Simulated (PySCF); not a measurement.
**Fulvene (C6H6): NMR shifts, electronic excitations and K edges in gas and solvents**

Aim: compute the NMR shifts, electronic excitations and K edges of Fulvene (C6H6) (`C=C1C=CC=C1`), and see what a dielectric continuum does where one was used.

The runs use PySCF 2.14.0, with density-fitted response routines of our own; the level of theory stands in each step. All values are computed, except where a source is named. Atoms count from 0, in the outputs and in this text.

**Experimental background.**

NIST CCCBDB Release 22 (SRD 101), experimental dipoles reports, for the gas: dipole moment 0.424 D.

How close the calculation comes is told below.

### Step 1. The molecule as given

12 atoms, charge 0, multiplicity 1; geometry from: GFN2-xTB.

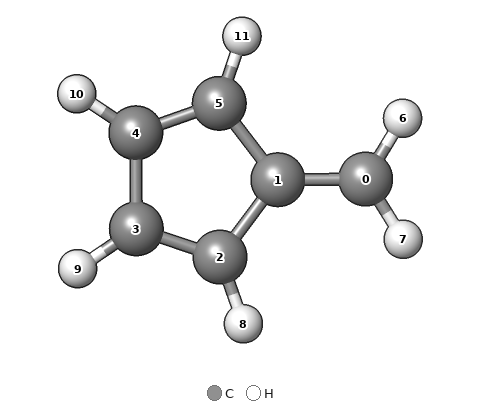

As it starts; carbon grey, hydrogen white, atoms numbered.

### Step 2. Optimising the geometry at PBE0-D3(BJ)/def2-SVP

The job: settings as JSON, then the geometry in Å.

```
{"job": {"xc": "PBE0", "basis": "def2-SVP", "d3": "d3bj", "grid": 1, "kind": "geom"}, "charge": 0, "multiplicity": 1}
C      1.890388     0.547789    -0.407597
C      0.635240     0.183620    -0.138718
C      0.196047    -1.022942     0.563029
C     -1.145366    -1.006428     0.623331
C     -1.635310     0.200559    -0.030261
C     -0.588140     0.908412    -0.483647
H      2.113307     1.462163    -0.932913
H      2.730934    -0.057943    -0.110440
H      0.866929    -1.768081     0.947256
H     -1.785823    -1.744443     1.072011
H     -2.676966     0.452691    -0.117639
H     -0.600042     1.843917    -1.010439
```

What it wrote:

```text
step   0  E = -231.75041364  max force = 0.010733
step   1  E = -231.75215765  max force = 0.001743
step   2  E = -231.75216298  max force = 0.000638
step   3  E = -231.75216464  max force = 0.000696
step   4  E = -231.75216670  max force = 0.000375
optimisation converged
```

Wall time 48 s (1 thread, shared host).

Relaxation path:

```csv
step,energy from step 0 (eV),largest force component (eV/Å)
0,0.0000,0.5519
1,-0.0475,0.0896
2,-0.0476,0.0328
3,-0.0476,0.0358
4,-0.0477,0.0193
```

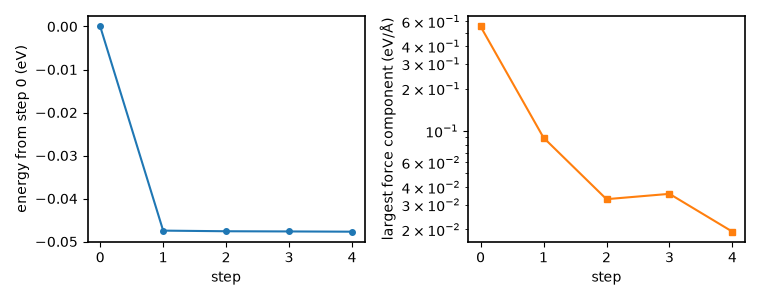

Energy and largest force along the relaxation.

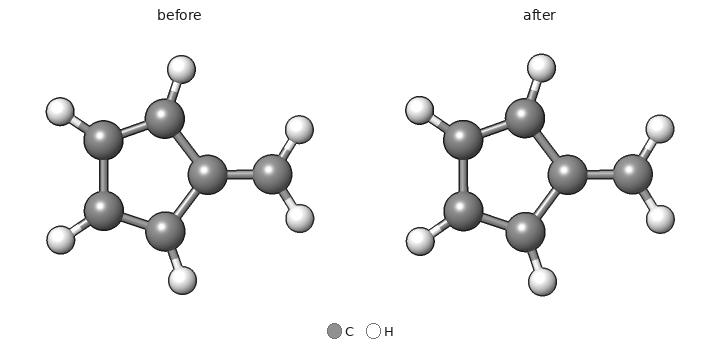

The geometry before (left) and after (right).

Distances of close pairs at the start and the end, largest changes first:

```csv
bond,before (Å),after (Å),change (Å)
C5–H11,1.074,1.090,+0.016
C2–H8,1.074,1.090,+0.016
C3–H9,1.075,1.091,+0.016
C4–H10,1.075,1.091,+0.016
C0–H6,1.078,1.093,+0.016
C0–H7,1.078,1.093,+0.016
C3–C4,1.457,1.470,+0.012
C4–C5,1.343,1.354,+0.011
```

The next job starts from the end point, and lists it.

```csv
at the end point,value
point group (found at 0.08 Å tolerance),C2v
"rotational constants (GHz, main isotopes)","8.212, 3.811, 2.603"
dipole moment (D),0.68
```

### Step 3. Nuclear shieldings: PBE0/pcSseg-1 in acetonitrile

The job: settings as JSON, then the geometry in Å.

```
{"job": {"kind": "nmr", "xc": "PBE0", "basis": "pcSseg-1", "solvent": "acetonitrile", "pop": true}, "charge": 0, "multiplicity": 1}
C      1.881311     0.516692    -0.388619
C      0.616447     0.152693    -0.114013
C      0.183953    -1.060590     0.594438
C     -1.168666    -1.041515     0.657397
C     -1.661973     0.175641    -0.002588
C     -0.606935     0.889249    -0.462845
H      2.102033     1.444229    -0.923887
H      2.728870    -0.103588    -0.084610
H      0.857373    -1.821804     0.987437
H     -1.805383    -1.797797     1.118748
H     -2.714907     0.444879    -0.097459
H     -0.627740     1.838416    -0.997674
```

Method: GIAO PBE0/pcSseg-1 NMR shielding, non-relativistic, IEF-PCM acetonitrile.

What it wrote:

```text
coarse grid: 10240 points
cycle   1  E = -231.8168234197  dE =  8.751e-01  |g| = 3.188e-01  |ddm| = 3.278e+00
cycle   2  E = -231.8170262993  dE = -2.029e-04  |g| = 3.322e-01  |ddm| = 7.005e-01
cycle   3  E = -231.8455304489  dE = -2.850e-02  |g| = 7.498e-02  |ddm| = 3.500e-01
cycle   4  E = -231.8468029013  dE = -1.272e-03  |g| = 2.627e-02  |ddm| = 7.018e-02
cycle   5  E = -231.8469796038  dE = -1.767e-04  |g| = 4.532e-03  |ddm| = 2.230e-02
cycle   6  E = -231.8469832258  dE = -3.622e-06  |g| = 2.543e-03  |ddm| = 5.200e-03
final grid: 99480 points
cycle   7  E = -231.8834067940  dE = -1.981e-05  |g| = 7.132e-03  |ddm| = 3.290e-02
cycle   8  E = -231.8833979596  dE =  8.834e-06  |g| = 9.284e-03  |ddm| = 1.499e-02
cycle   9  E = -231.8834203161  dE = -2.236e-05  |g| = 1.560e-03  |ddm| = 8.577e-03
cycle  10  E = -231.8834209401  dE = -6.240e-07  |g| = 1.154e-04  |ddm| = 1.205e-03
cycle  11  E = -231.8834209419  dE = -1.724e-09  |g| = 7.626e-05  |ddm| = 1.410e-04
cycle  12  E = -231.8834209432  dE = -1.390e-09  |g| = 1.729e-05  |ddm| = 6.998e-05
cycle  13  E = -231.8834209433  dE = -8.708e-11  |g| = 2.412e-06  |ddm| = 1.630e-05
converged SCF energy = -231.8834209433

GIAO shielding tensors (ppm)
atom      isotropic    diamagn.    paramagn.     s11        s22        s33       span
  0 C       44.402     251.083    -206.682    -51.894     24.958    160.141    212.035
  1 C       26.480     259.570    -233.090    -78.045     20.015    137.470    215.515
  2 C       53.367     250.106    -196.738    -51.573     65.687    145.988    197.562
  3 C       43.371     253.295    -209.923    -61.528     47.278    144.363    205.891
  4 C       43.317     253.259    -209.942    -61.492     47.150    144.292    205.784
  5 C       53.465     250.107    -196.643    -51.470     65.768    146.095    197.565
  6 H       24.678      28.860      -4.182     22.459     23.359     28.216      5.757
  7 H       24.680      28.808      -4.128     22.460     23.357     28.224      5.763
  8 H       24.678      31.362      -6.683     23.556     23.925     26.554      2.998
  9 H       24.421      30.270      -5.849     23.289     23.331     26.642      3.353
 10 H       24.427      30.313      -5.886     23.300     23.331     26.651      3.351
 11 H       24.675      31.417      -6.742     23.555     23.924     26.546      2.991
```

Run time: 30 s. Hardware: 1 thread, shared host.

Shifts follow as δ = σ(reference) − σ, with reference shieldings (ppm) from runs at the same level and on the same kind of geometry: ¹H TMS 31.24, ¹³C TMS 185.5. The references are single molecules in the same continuum. Atoms listed in one row are averaged.

```csv
atoms,environment,σ (ppm),δ (ppm)
C1,fully substituted alkene carbon,26.5,159.0
"C3, C4",alkene CH,43.3,142.1
C0,terminal =CH2 carbon,44.4,141.1
"C2, C5",alkene CH,53.4,132.1
"H9, H10",hydrogen on an alkene CH,24.42,6.82
"H8, H11",hydrogen on an alkene CH,24.68,6.56
"H6, H7",hydrogen on a terminal =CH2 carbon,24.68,6.56
```

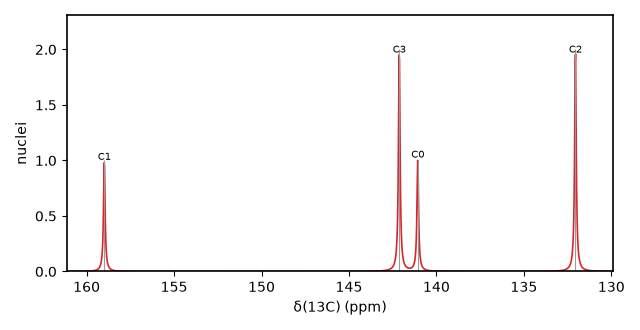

¹³C lines at the computed shifts, without couplings. Lines are broadened to a width of 0.11 ppm (Lorentzian).

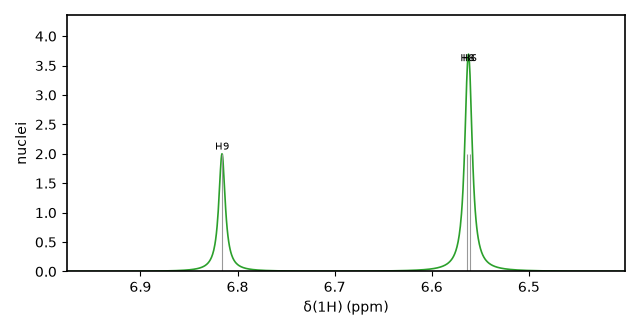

¹H lines at the computed shifts, without couplings. Lines are broadened to a width of 0.01 ppm (Lorentzian).

Charges from the same density, by scheme (e):

```csv
atoms,Mulliken,IAO,Hirshfeld,ESP fit
C0,0.02,-0.25,-0.05,-0.49
C1,-0.36,0.00,-0.02,0.40
"C2, C5",-0.06,-0.20,-0.08,-0.44
"C3, C4",-0.11,-0.17,-0.07,-0.11
```

ESP fit charges:

```csv
atom,value (e)
C0,-0.49
C1,0.40
C2,-0.44
C3,-0.11
C4,-0.11
C5,-0.45
H6,0.22
H7,0.22
H8,0.22
H9,0.16
H10,0.16
H11,0.22
```

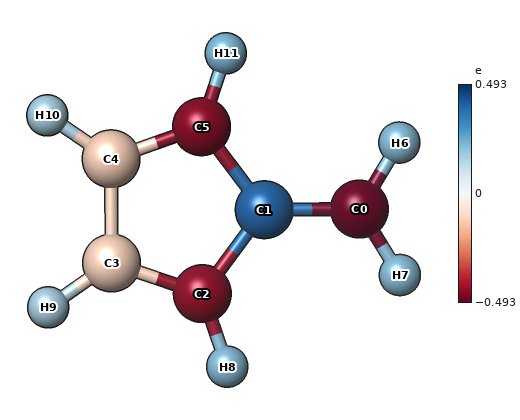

ESP fit charges, as colours on the atoms.

Mayer bond orders: C0–C1 1.83, C1–C2 1.06, C2–C3 1.71, C3–C4 1.10, C4–C5 1.71, C5–C1 1.06.

Ring of atoms C1, C2, C3, C4, C5: NICS(0) 0.1, NICS(1) -4.2, NICS(1)zz -5.9 ppm (means of both faces).

### Step 4. Nuclear shieldings: PBE0/pcSseg-1 in methanol

The job, as its differences from that of step 3:

```diff
@@ -1,2 +1,2 @@
-{"job": {"kind": "nmr", "xc": "PBE0", "basis": "pcSseg-1", "solvent": "acetonitrile", "pop": true}, "charge": 0, "multiplicity": 1}
+{"job": {"kind": "nmr", "xc": "PBE0", "basis": "pcSseg-1", "solvent": "methanol", "pop": false}, "charge": 0, "multiplicity": 1}
 C      1.881311     0.516692    -0.388619
```

Method: GIAO PBE0/pcSseg-1 NMR shielding, non-relativistic, IEF-PCM methanol.

What it wrote:

```text
coarse grid: 10240 points
cycle   1  E = -231.8167809586  dE =  8.752e-01  |g| = 3.189e-01  |ddm| = 3.278e+00
cycle   2  E = -231.8169509901  dE = -1.700e-04  |g| = 3.324e-01  |ddm| = 7.010e-01
cycle   3  E = -231.8454984448  dE = -2.855e-02  |g| = 7.509e-02  |ddm| = 3.505e-01
cycle   4  E = -231.8467749417  dE = -1.276e-03  |g| = 2.628e-02  |ddm| = 7.028e-02
cycle   5  E = -231.8469517543  dE = -1.768e-04  |g| = 4.551e-03  |ddm| = 2.233e-02
cycle   6  E = -231.8469554127  dE = -3.658e-06  |g| = 2.552e-03  |ddm| = 5.224e-03
final grid: 99480 points
cycle   7  E = -231.8833792258  dE = -1.978e-05  |g| = 7.143e-03  |ddm| = 3.290e-02
cycle   8  E = -231.8833702923  dE =  8.934e-06  |g| = 9.313e-03  |ddm| = 1.503e-02
cycle   9  E = -231.8833927897  dE = -2.250e-05  |g| = 1.563e-03  |ddm| = 8.603e-03
cycle  10  E = -231.8833934157  dE = -6.259e-07  |g| = 1.159e-04  |ddm| = 1.208e-03
cycle  11  E = -231.8833934174  dE = -1.721e-09  |g| = 7.697e-05  |ddm| = 1.419e-04
cycle  12  E = -231.8833934188  dE = -1.419e-09  |g| = 1.721e-05  |ddm| = 7.044e-05
cycle  13  E = -231.8833934189  dE = -8.589e-11  |g| = 2.428e-06  |ddm| = 1.628e-05
converged SCF energy = -231.8833934189

GIAO shielding tensors (ppm)
atom      isotropic    diamagn.    paramagn.     s11        s22        s33       span
  0 C       44.436     251.086    -206.650    -51.853     25.030    160.131    211.984
  1 C       26.471     259.568    -233.096    -78.061     20.002    137.473    215.534
  2 C       53.370     250.108    -196.738    -51.570     65.701    145.978    197.548
  3 C       43.370     253.295    -209.925    -61.532     47.284    144.356    205.888
  4 C       43.315     253.259    -209.944    -61.496     47.156    144.285    205.781
  5 C       53.467     250.109    -196.642    -51.466     65.782    146.085    197.551
  6 H       24.680      28.863      -4.182     22.462     23.361     28.218      5.756
  7 H       24.683      28.811      -4.128     22.463     23.359     28.226      5.763
  8 H       24.680      31.362      -6.682     23.558     23.926     26.556      2.998
  9 H       24.422      30.270      -5.848     23.289     23.333     26.643      3.354
 10 H       24.428      30.314      -5.885     23.300     23.333     26.652      3.352
 11 H       24.676      31.418      -6.741     23.557     23.924     26.547      2.990
```

It took 26 s on 1 thread, shared host.

This run: δ C1 159.0, C3 142.1, C0 141.0, C2 132.0, H9 6.81, H8 6.56 ppm (means over like atoms).

[end of part 1 of 2]
